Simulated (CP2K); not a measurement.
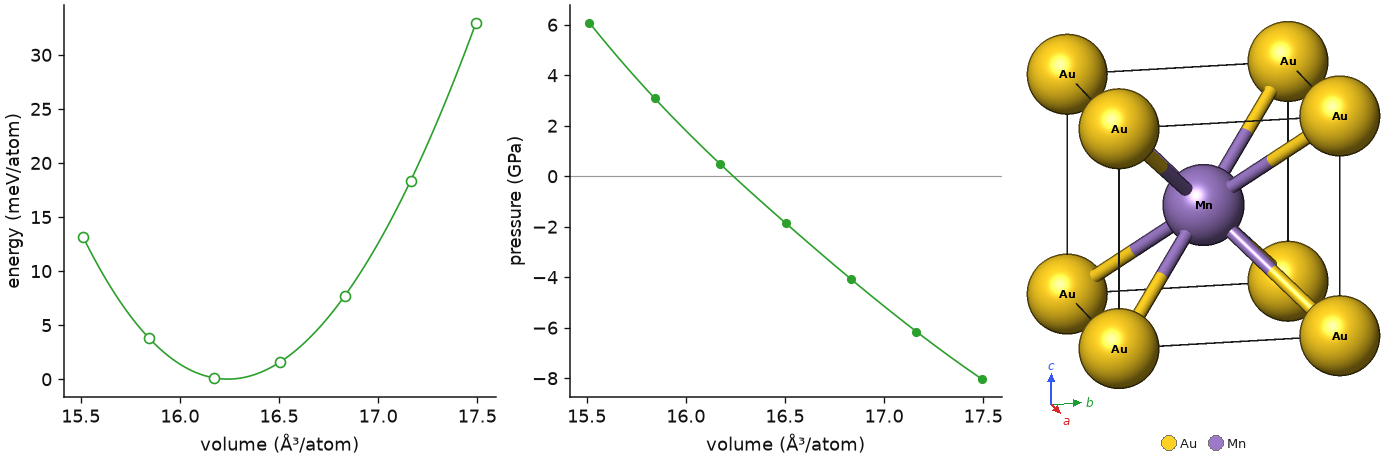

The figure shows the energy and pressure against volume for MnAu, space group Pm-3m (No. 221). The conventional cell is drawn beside the plot.

Cell as given: a = 3.208 Å, b = 3.208 Å, c = 3.208 Å, α = 90.00°, β = 90.00°, γ = 90.00°; 2 atoms.

Computed with CP2K 2026.2: DFT in Gaussian orbitals with a plane-wave density, collinear spins; energies at scaled volumes of the given cell, shape and fractions fixed, counted from the fit's minimum, third-order Birch-Murnaghan fit. Level: PBEsol, collinear spin.

```
         setting                                                                                                                        value
          k mesh                                                                                                                        8×8×8
     occupations                                                                                                                  Fermi–Dirac
  smearing width                                                                                                                      0.05 eV
      potentials                                                                   GTH PBE with UZH TZVP basis (short range sets on d metals)
  density cutoff                                                                                                                      6803 eV
program settings  ngrids 4, basis sets Au TZVP-MOLOPT-SR-GTH-q11, basis sets Mn TZVP-MOLOPT-SR-GTH-q15, cutoff ry 500 Ry, rel cutoff ry 60 Ry
```

> How stiff is the solid, and where is its volume at rest?

A third-order Birch–Murnaghan fit gives V0 = 16.24 Å³/atom, B0 = 121 GPa.

> Read off the course of the pressure.

It falls from 6.08 GPa at volume 15.51 Å³/atom to −8.04 GPa at 17.49 Å³/atom, and changes sign near 16.24 Å³/atom.

Caveats: spin-orbit coupling left out, heavy elements.

Run time: the PBEsol equation of state behind this (2 atoms in its input) needed 9.6 min (wall time) on one thread of Arm Neoverse V2. The host was shared, so the time is rough.
